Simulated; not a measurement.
# Native defects of KBr and their charge

Native defects in KBr (Fm3̄m): a Br vacancy (V_Br); a K interstitial (K_i), placed in a void with 8 neighbours; a Br interstitial (Br_i), placed in a void with 8 neighbours. All were run with HSE06. Each line is the lowest formation energy of one defect, its slope the charge, its dots the transition levels.

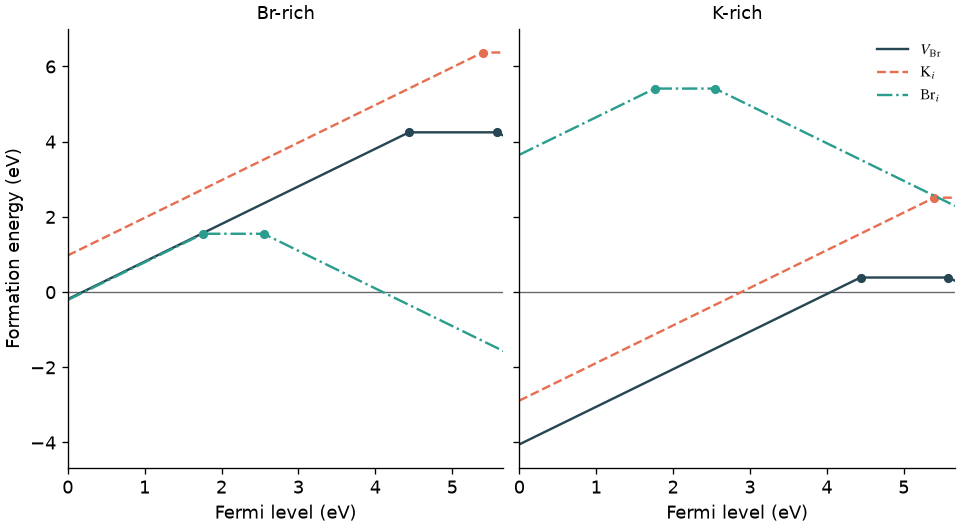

Under Br-rich conditions the cheapest of these three at the valence edge is Br_i (+1, −0.21 eV), and it stays so at the conduction edge (−1, −1.57 eV). Under K-rich conditions the cheapest of these three at the valence edge is V_Br (+1, −4.05 eV), and it stays so at the conduction edge (−1, 0.30 eV). Antisites weren't run.

| defect | charge states | transition levels above the valence edge (eV) |
| --- | --- | --- |
| V_Br | +1 to −1 | +1/0 at 4.44 and 0/−1 at 5.58 |
| K_i | +1 to 0 | +1/0 at 5.40 |
| Br_i | +1 to −1 | +1/0 at 1.76 and 0/−1 at 2.55 |

Charged states carry finite-size corrections of up to 0.48 eV. Levels within about 0.2 eV of a band edge can't be told from shallow ones in a cell of 54 atoms. Where a line runs below zero the crystal would take up the defect until the Fermi level has moved. The gap is 5.67 eV in HSE06. Each limit is set by that element alone; where another compound of these elements is stable, the true range is narrower.

Unless a measurement is named, the values are calculated.

Wall times in the study that this comes from, which may hold more runs than are used here, on shared hosts:

| run | level | formula | atoms | charge | k-mesh | cutoff | hardware | runs | wall time |
| --- | --- | --- | --- | --- | --- | --- | --- | --- | --- |
| relaxation of atoms, from a saved state | HSE06 | K27Br26; K28Br27 | 53 to 55 | -1 to +1 | 1×1×1 | 420 eV | 8 threads of Arm Neoverse V2 | 4 | 92 s to 2.4 min each |
| relaxation of atoms, from a saved state | HSE06, spin-polarised | K27Br26; K28Br27 | 53 to 55 | 0 | 1×1×1 | 420 eV | 8 threads of Arm Neoverse V2 | 2 | 3.4 to 4.4 min each |
| SCF, from a saved state | HSE06 | K27Br26; K28Br27 | 53 to 55 | -1 to +1 | 1×1×1 | 420 eV | 8 threads of Arm Neoverse V2 | 4 | 3.8 to 5.8 min each |
| SCF and fields at the nuclei, from a saved state | HSE06, spin-polarised | K27Br26; K28Br27 | 53 to 55 | 0 | 1×1×1 | 420 eV | 8 threads of Arm Neoverse V2 | 2 | 7.9 to 10 min each |
| SCF and bands | HSE06 | KBr | 2 | 0 | 3×3×3 | 420 eV | 8 threads of Arm Neoverse V2 | 2 | 2.1 to 2.5 min each |
| place-levels (post-processing) | HSE06 | K27Br26; K28Br27 | 53 to 55 | 0 | – | – | 8 threads of Arm Neoverse V2 | 2 | 0.15 to 0.16 s each |
| relaxation of atoms, from a saved state | HSE06 | K27Br28 | 55 | -1 to +1 | 1×1×1 | 420 eV | 4 threads of Arm Neoverse V2 | 2 | 2.6 to 4.5 min each |
| relaxation of atoms, from a saved state | HSE06, spin-polarised | K27Br28 | 55 | 0 | 1×1×1 | 420 eV | 4 threads of Arm Neoverse V2 | 1 | 13 min |
| SCF, from a saved state | HSE06 | K27Br28 | 55 | -1 to +1 | 1×1×1 | 420 eV | 4 threads of Arm Neoverse V2 | 2 | 8 min each |
| SCF and fields at the nuclei, from a saved state | HSE06, spin-polarised | K27Br28 | 55 | 0 | 1×1×1 | 420 eV | 4 threads of Arm Neoverse V2 | 1 | 17 min |
| SCF and bands | HSE06 | KBr | 2 | 0 | 3×3×3 | 420 eV | 4 threads of Arm Neoverse V2 | 1 | 3.9 min |
| place-levels (post-processing) | HSE06 | K27Br28 | 55 | 0 | – | – | 4 threads of Arm Neoverse V2 | 1 | 0.16 s |

Each time is that of one step. Some steps read the files of earlier runs, which need not all be listed here.
